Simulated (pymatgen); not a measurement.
# Simulated X-ray powder pattern of Cs₃Bi₂Br₉

Cs₃Bi₂Br₉ is trigonal, space group P3̄m1 (No. 164). What is shown is a simulation from the crystal structure: Cu Kα₁ radiation (1.5406 Å), from 5° to 40°, kinematic theory, B factors of 1.1 to 1.5 Å². Lines under 1 % of the strongest are left out.

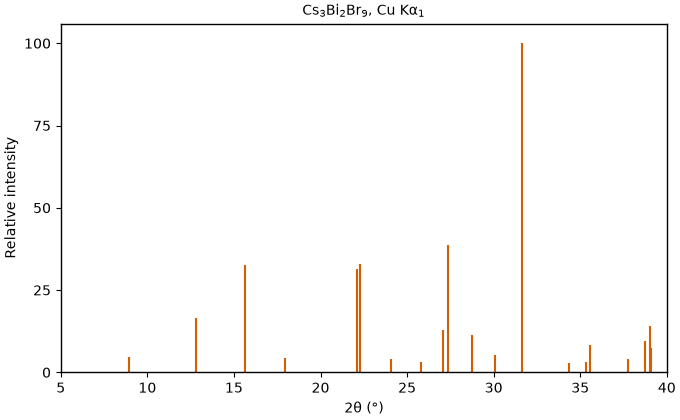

## Exercises

1. What d belongs to the highest line, at 2θ = 31.61°?
2. Where would the line at 15.65° stand with Cr Kα radiation (2.291 Å)?
3. (110) stands at 22.29° and (003) at 27.09°. What are a and c of this trigonal cell?

## Answers

1. d = λ / (2 sin θ) = 1.5406 / (2 × sin 15.805°) = 2.828 Å; the planes are (022).
2. The spacing stays at 5.657 Å, so sin θ = 2.291 / (2 × 5.657) = 0.2025 and 2θ = 23.4°.
3. (110) gives a = d√(4(h² + hk + k²)/3) = 3.986 × 2.000 = 7.97 Å; (003) gives c = 3d = 3 × 3.289 = 9.87 Å.

Run time: 2.7 s on 1 thread of Arm Neoverse N1, shared host (pymatgen, X-ray powder pattern, Cs3Bi2Br9).
